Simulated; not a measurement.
**Geometry relaxation, with input and output: CH₇AlOS**

The run: geometry relaxation of CH₇AlOS. Method and program: RKS PBE0-D4/def2-SVP.

The input holds or restrains some coordinates. Figures and captions count atoms from 1; the log counts them from 0 in places.

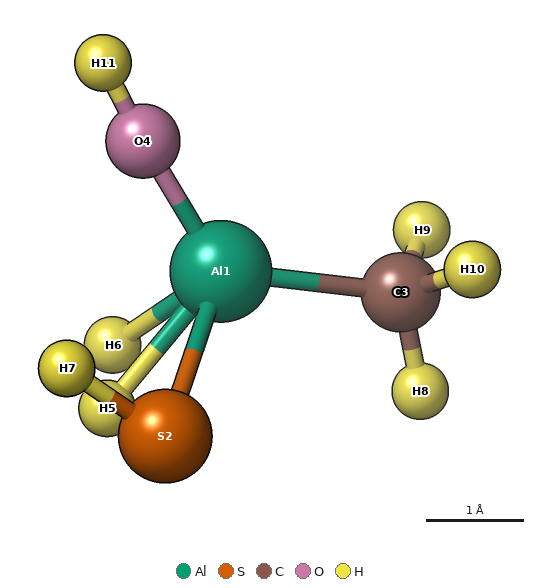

Fig. 1: The input geometry (ball-and-stick view, seen at a tilt; atoms are numbered from 1 in the order of the input). Sticks mark near contacts. Bond lengths as drawn: Al–C 1.98 Å, Al–H 1.74 to 1.85 Å, Al–O 1.64 Å, Al–S 2.34 Å, C–H 1.09 Å, H–O 0.95 Å and H–S 1.33 Å.

**The input**
```yaml
crystal:
  periodic: [false, false, false]
  atoms:
    - {symbol: Al, position_ang: [0.149000, -0.245800, 0.065400]}
    - {symbol: S, position_ang: [1.276500, 1.807900, 0.060400]}
    - {symbol: C, position_ang: [-1.784300, 0.024600, -0.238900]}
    - {symbol: O, position_ang: [0.927500, -1.222400, 1.135000]}
    - {symbol: H, position_ang: [1.367400, 0.483600, -1.126900]}
    - {symbol: H, position_ang: [0.991800, -0.554800, -1.428200]}
    - {symbol: H, position_ang: [2.320200, 1.285600, 0.694400]}
    - {symbol: H, position_ang: [-1.972500, 0.686000, -1.088600]}
    - {symbol: H, position_ang: [-2.290500, -0.919200, -0.456200]}
    - {symbol: H, position_ang: [-2.303100, 0.463700, 0.618900]}
    - {symbol: H, position_ang: [1.317900, -1.809100, 1.764700]}
basis:
  gaussian: {orbitals: def2-SVP}
hamiltonian: {xc: pbe0, dispersion: d4}
relax: {f_tol: 0.04, max_steps: 150, escape_saddle: false, constraints: [{distance: [0, 5]}, {distance: [1, 4]}, {distance: [0, 1]}, {distance: [4, 5]}]}
```

Run as:
```bash
dft run in.yaml --threads 4 --pin off --events-out ev --progress --plain --max-ram 9574MiB
```

**The program's output**
```
Functional definition: PBE0
  name "PBE0"
  cite "Adamo & Barone, J. Chem. Phys. 110, 6158 (1999) doi:10.1063/1.478522"
  cite "Perdew, Burke & Ernzerhof, Phys. Rev. Lett. 77, 3865 (1996) doi:10.1103/PhysRevLett.77.3865"
  parent pbe
  parameter a = 0.25
  parameter kappa = 0.804
  parameter beta = 0.06672455060314922
  exchange = (1 - a)*pbe_x(kappa = kappa, mu = beta*pi^2/3) + a*exact_x
  correlation = pbe_c(beta = beta)
1029 factors; integrals over basis functions are off by at most 3.7e-4 eV
mean field evaluation 1: about -20604.2165 eV, gradient 6.6e1 eV
mean field evaluation 2: about -20593.3078 eV, gradient 9.7e1 eV
mean field evaluation 4: about -20613.1132 eV, gradient 4.5e0 eV
mean field evaluation 8: about -20613.1758 eV, gradient 1.3e-1 eV
mean field evaluation 16: about -20613.1759 eV, gradient 2.0e-5 eV
mean field -20613.17586912 eV, -757.5202410776 hartree, gradient 2.0e-5 eV, S^2 0.000000; 0 other end points of the search recorded, 0 dependent functions left out
the calculation of the forces begins
reference -20613.17589842 eV, -757.5202421546 hartree; 25, 25 occupied and 74, 74 virtual orbitals, 1029 factors
relax step   1: F+E_penalty+E_count = -20613.35799713 eV  Δ(F+E_penalty+E_count) = +0.000e0 eV  max|allowed force component| = 7.688e-1 eV/Å  Δτ_max = 0.0000 Å  (26 SCF iters, accepted)
  distance Al 0 - H 5 held at 1.742594 Å   reaction = -3.7265e-1 eV/Å
  distance S 1 - H 4 held at 1.780931 Å   reaction = +3.0689e-1 eV/Å
  distance Al 0 - S 1 held at 2.342854 Å   reaction = +6.5756e-3 eV/Å
  distance H 4 - H 5 held at 1.144610 Å   reaction = +1.1969e0 eV/Å
these checks for a lower state are left out or cut short: starts, cluster_reference, orbital_swaps, neighbouring_geometries, increment
1029 factors; integrals over basis functions are off by at most 3.7e-4 eV
mean field -20613.23999257 eV, -757.5225975711 hartree, gradient 1.9e-5 eV, S^2 0.000000; 0 other end points of the search recorded, 0 dependent functions left out
the calculation of the forces begins
reference -20613.24002181 eV, -757.5225986458 hartree; 25, 25 occupied and 74, 74 virtual orbitals, 1029 factors
relax step   2: F+E_penalty+E_count = -20613.42194710 eV  Δ(F+E_penalty+E_count) = -6.395e-2 eV  max|allowed force component| = 3.778e-1 eV/Å  Δτ_max = 0.1321 Å  (27 SCF iters, accepted)
  distance Al 0 - H 5 held at 1.742594 Å   reaction = -3.6322e-1 eV/Å
  distance S 1 - H 4 held at 1.780931 Å   reaction = +2.8170e-1 eV/Å
  distance Al 0 - S 1 held at 2.342854 Å   reaction = -1.1026e-1 eV/Å
  distance H 4 - H 5 held at 1.144610 Å   reaction = +1.3246e0 eV/Å
these checks for a lower state are left out or cut short: starts, cluster_reference, orbital_swaps, neighbouring_geometries, increment
1029 factors; integrals over basis functions are off by at most 3.7e-4 eV
mean field -20613.24495320 eV, -757.5227798709 hartree, gradient 8.0e-6 eV, S^2 0.000000; 0 other end points of the search recorded, 0 dependent functions left out
the calculation of the forces begins
reference -20613.24498250 eV, -757.5227809475 hartree; 25, 25 occupied and 74, 74 virtual orbitals, 1029 factors
relax step   3: F+E_penalty+E_count = -20613.42707164 eV  Δ(F+E_penalty+E_count) = -5.125e-3 eV  max|allowed force component| = 7.744e-2 eV/Å  Δτ_max = 0.0431 Å  (29 SCF iters, accepted)
  distance Al 0 - H 5 held at 1.742594 Å   reaction = -3.9810e-1 eV/Å
  distance S 1 - H 4 held at 1.780931 Å   reaction = +3.0207e-1 eV/Å
  distance Al 0 - S 1 held at 2.342854 Å   reaction = -1.4475e-1 eV/Å
  distance H 4 - H 5 held at 1.144610 Å   reaction = +1.3017e0 eV/Å
these checks for a lower state are left out or cut short: starts, cluster_reference, orbital_swaps, neighbouring_geometries, increment
1029 factors; integrals over basis functions are off by at most 3.7e-4 eV
mean field evaluation 32: about -20613.2308 eV, gradient 7.9e-1 eV
mean field -20613.24582888 eV, -757.5228120514 hartree, gradient 8.1e-6 eV, S^2 0.000000; 0 other end points of the search recorded, 0 dependent functions left out
the calculation of the forces begins
reference -20613.24585815 eV, -757.5228131271 hartree; 25, 25 occupied and 74, 74 virtual orbitals, 1029 factors
relax step   4: F+E_penalty+E_count = -20613.42806348 eV  Δ(F+E_penalty+E_count) = -9.918e-4 eV  max|allowed force component| = 4.168e-2 eV/Å  Δτ_max = 0.0244 Å  (28 SCF iters, accepted)
  distance Al 0 - H 5 held at 1.742594 Å   reaction = -4.0703e-1 eV/Å
  distance S 1 - H 4 held at 1.780931 Å   reaction = +3.3675e-1 eV/Å
  distance Al 0 - S 1 held at 2.342854 Å   reaction = -1.3993e-1 eV/Å
  distance H 4 - H 5 held at 1.144610 Å   reaction = +1.3078e0 eV/Å
these checks for a lower state are left out or cut short: starts, cluster_reference, orbital_swaps, neighbouring_geometries, increment
1029 factors; integrals over basis functions are off by at most 3.7e-4 eV
mean field -20613.24609046 eV, -757.5228216645 hartree, gradient 2.2e-5 eV, S^2 0.000000; 0 other end points of the search recorded, 0 dependent functions left out
the calculation of the forces begins
reference -20613.24611975 eV, -757.5228227406 hartree; 25, 25 occupied and 74, 74 virtual orbitals, 1029 factors
relax step   5: F+E_penalty+E_count = -20613.42827353 eV  Δ(F+E_penalty+E_count) = -2.100e-4 eV  max|allowed force component| = 3.792e-2 eV/Å  Δτ_max = 0.0064 Å  (23 SCF iters, accepted)
```

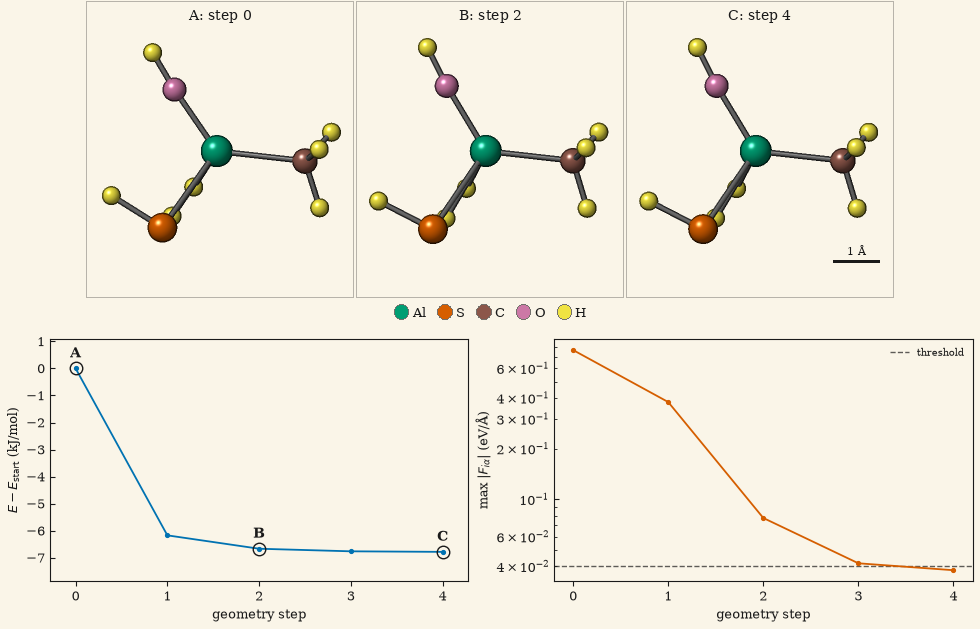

Fig. 2: Frames of the restrained relaxation (ball-and-stick view, seen on its broad side) above the curves, on which the letters mark them (the first geometry is step 0 here and step 1 in the log).

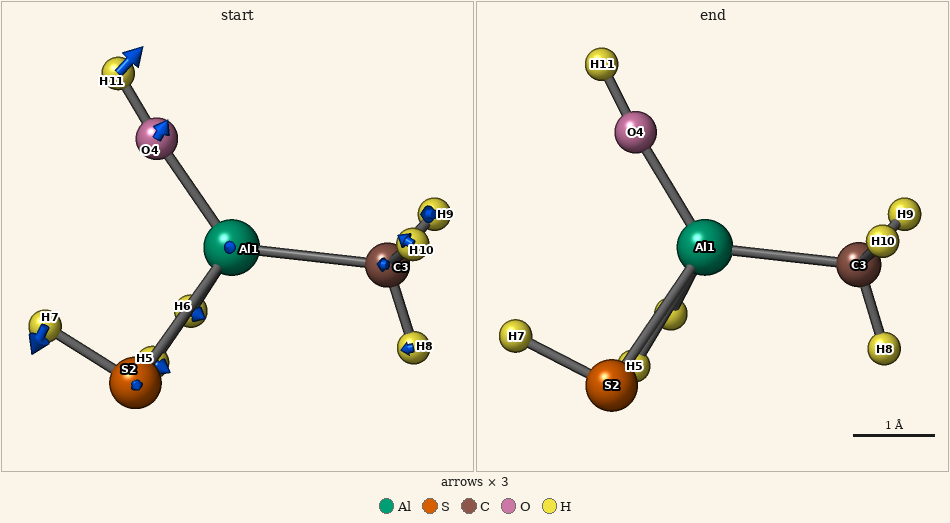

Fig. 3: Before (left) and after (right) the restrained relaxation, at one scale (ball-and-stick view, seen on its broad side). The blue arrows give the displacements, magnified 3 times. Over 4 geometry steps the energy falls by 6.78 kJ/mol. The largest force component goes from 0.77 to 0.038 eV/Å. The largest move after the best rigid fit is that of H11, 0.16 Å. Largest moves by element: H 0.16 Å, O 0.10 Å, C 0.05 Å, Al 0.05 Å, S 0.04 Å. Among the contacts that change: Al1–C3 1.976 → 1.941 Å, Al1–O4 1.644 → 1.673 Å, S2–H7 1.328 → 1.352 Å, Al1–H5 1.854 → 1.843 Å. Among the angles that change: O4–Al1–H5 109.9° → 116.2°, C3–Al1–H6 111.4° → 106.8°, S2–Al1–O4 107.1° → 111.7°. (Atoms are counted from 1 in the order of the input.)

```
  distance Al 0 - H 5 held at 1.742594 Å   reaction = -4.0461e-1 eV/Å
  distance S 1 - H 4 held at 1.780931 Å   reaction = +3.2806e-1 eV/Å
  distance Al 0 - S 1 held at 2.342854 Å   reaction = -1.4107e-1 eV/Å
  distance H 4 - H 5 held at 1.144610 Å   reaction = +1.3053e0 eV/Å
1029 factors; integrals over basis functions are off by at most 3.7e-4 eV
mean field -20613.24609046 eV, -757.5228216645 hartree, gradient 2.2e-5 eV, S^2 0.000000; 1 other end points of the search recorded, 0 dependent functions left out
the calculation of the forces begins
reference -20613.24611975 eV, -757.5228227406 hartree; 25, 25 occupied and 74, 74 virtual orbitals, 1029 factors
Total energy: -20613.42830281 eV, -757.5295178447 hartree
Atom 0 at     0.162849    -0.220904     0.101055 Å, force    -0.252953    -0.057507     0.357386 eV/Å
Atom 1 at     1.259676     1.848871     0.056690 Å, force     0.077508    -0.125291    -0.218725 eV/Å
Atom 2 at    -1.733706     0.004647    -0.247374 Å, force     0.006023     0.003100     0.001967 eV/Å
Atom 3 at     0.869372    -1.272075     1.194152 Å, force     0.037920     0.021506     0.003419 eV/Å
Atom 4 at     1.290703     0.535049    -1.145235 Å, force    -0.420852    -0.951156    -0.114478 eV/Å
Atom 5 at     0.927966    -0.510461    -1.437576 Å, force     0.589794     1.123009    -0.022200 eV/Å
Atom 6 at     2.396601     1.347662     0.590600 Å, force    -0.008504     0.003637    -0.002336 eV/Å
Atom 7 at    -1.915866     0.694747    -1.087257 Å, force    -0.002458    -0.002490     0.001111 eV/Å
Atom 8 at    -2.220568    -0.953888    -0.488860 Å, force    -0.002360     0.001762    -0.000575 eV/Å
Atom 9 at    -2.239083     0.421270     0.639883 Å, force    -0.000061    -0.002652    -0.003160 eV/Å
Atom 10 at     1.201957    -1.894819     1.823924 Å, force    -0.024057    -0.013916    -0.002409 eV/Å
Dipole moment:     0.212054    -0.225241     0.120500 e Å
```

**Trajectory as extended XYZ (Å, eV, eV/Å), 5 frames, from step=1 to step=5**
```
11
Properties=species:S:1:pos:R:3:forces:R:3 step=1 energy=-20613.35800
Al    0.1490   -0.2458    0.0654   -0.9459   0.7201  -0.2535
S     1.2765    1.8079    0.0604   -0.3833   0.2099  -0.6238
C    -1.7843    0.0246   -0.2389    0.5733  -0.2198   0.0074
O     0.9275   -1.2224    1.1350    0.3679  -0.6537   0.6969
H     1.3674    0.4836   -1.1269   -0.5335  -0.8254  -0.0498
H     0.9918   -0.5548   -1.4282    0.4814   1.0774  -0.0729
H     2.3202    1.2856    0.6944    0.5175  -0.2506   0.3135
H    -1.9725    0.6860   -1.0886    0.0294   0.2047  -0.2779
H    -2.2905   -0.9192   -0.4562   -0.1238  -0.3267  -0.0887
H    -2.3031    0.4637    0.6189    0.0628   0.1265   0.3166
H     1.3179   -1.8091    1.7647   -0.0459  -0.0626   0.0322
11
Properties=species:S:1:pos:R:3:forces:R:3 step=2 energy=-20613.42195
Al    0.1657   -0.2166    0.1063   -0.5868   0.1445   0.0464
S     1.2683    1.8497    0.0470   -0.0603  -0.0660  -0.2448
C    -1.7430    0.0044   -0.2487    0.2095  -0.0287   0.0544
O     0.8781   -1.2683    1.1775    0.2134  -0.2589   0.3261
H     1.3131    0.5150   -1.1313   -0.5060  -0.9466  -0.2045
H     0.9193   -0.5156   -1.4362    0.6684   1.1251   0.0010
H     2.3796    1.3552    0.6222    0.1478  -0.0574   0.0730
H    -1.9224    0.6809   -1.0977   -0.0028   0.0502  -0.0406
H    -2.2422   -0.9505   -0.4731    0.0175  -0.0490  -0.0005
H    -2.2393    0.4388    0.6328   -0.0414   0.0349   0.0465
H     1.2226   -1.8930    1.8012   -0.0593   0.0521  -0.0569
11
Properties=species:S:1:pos:R:3:forces:R:3 step=3 energy=-20613.42707
Al    0.1636   -0.2213    0.1010   -0.3047  -0.0349   0.3123
S     1.2639    1.8466    0.0534    0.0326  -0.0805  -0.2092
C    -1.7347    0.0040   -0.2479    0.0407   0.0114   0.0193
O     0.8681   -1.2740    1.1906    0.0774  -0.0433   0.0772
H     1.2814    0.5357   -1.1520   -0.3429  -0.9904  -0.0854
H     0.9302   -0.5160   -1.4359    0.5576   1.1517  -0.0471
H     2.3977    1.3580    0.6053   -0.0097  -0.0242  -0.0308
H    -1.9144    0.6919   -1.0904   -0.0106  -0.0085   0.0092
H    -2.2244   -0.9547   -0.4842    0.0028   0.0143   0.0027
H    -2.2347    0.4267    0.6401   -0.0079  -0.0085  -0.0206
H     1.2030   -1.8969    1.8200   -0.0353   0.0128  -0.0276
11
Properties=species:S:1:pos:R:3:forces:R:3 step=4 energy=-20613.42806
Al    0.1630   -0.2208    0.1016   -0.2346  -0.0659   0.3722
S     1.2570    1.8504    0.0572    0.1136  -0.1510  -0.2086
C    -1.7325    0.0047   -0.2472   -0.0111   0.0078   0.0009
O     0.8678   -1.2730    1.1959    0.0306   0.0367  -0.0144
H     1.2916    0.5363   -1.1444   -0.4410  -0.9432  -0.1193
H     0.9267   -0.5080   -1.4382    0.5990   1.1151  -0.0164
H     2.3959    1.3445    0.5850   -0.0283   0.0238  -0.0050
H    -1.9138    0.6959   -1.0867   -0.0045  -0.0121   0.0094
H    -2.2173   -0.9548   -0.4900   -0.0060   0.0127   0.0004
H    -2.2388    0.4203    0.6407    0.0051  -0.0104  -0.0166
H     1.2003   -1.8953    1.8261   -0.0229  -0.0135  -0.0026
11
Properties=species:S:1:pos:R:3:forces:R:3 step=5 energy=-20613.42827
Al    0.1628   -0.2209    0.1011   -0.2530  -0.0575   0.3574
S     1.2597    1.8489    0.0567    0.0775  -0.1253  -0.2187
C    -1.7337    0.0046   -0.2474    0.0060   0.0031   0.0020
O     0.8694   -1.2721    1.1942    0.0379   0.0215   0.0034
H     1.2907    0.5350   -1.1452   -0.4209  -0.9512  -0.1145
H     0.9280   -0.5105   -1.4376    0.5898   1.1230  -0.0222
H     2.3966    1.3477    0.5906   -0.0085   0.0036  -0.0023
H    -1.9159    0.6947   -1.0873   -0.0025  -0.0025   0.0011
H    -2.2206   -0.9539   -0.4889   -0.0024   0.0018  -0.0006
H    -2.2391    0.4213    0.6399   -0.0001  -0.0027  -0.0032
H     1.2020   -1.8948    1.8239   -0.0241  -0.0139  -0.0024
```

**Key numbers**

```csv
quantity,value
outcome,converged under the restraints of the input
total energy,−20613.4283 eV
mean-field energy,−20613.2461 eV
dispersion energy,−0.1822 eV
SCF solution under orbital rotations,stable
"largest force (length of the vector) at the end, held atoms and coordinates included",1.269 eV/Å
dipole moment,1.59 D
hardware,"4 threads of Intel Xeon @ 2.70GHz, 180 GiB of memory available, shared host"
wall time,10 s (CPU time 32 s)
peak memory,0.22 GiB
```
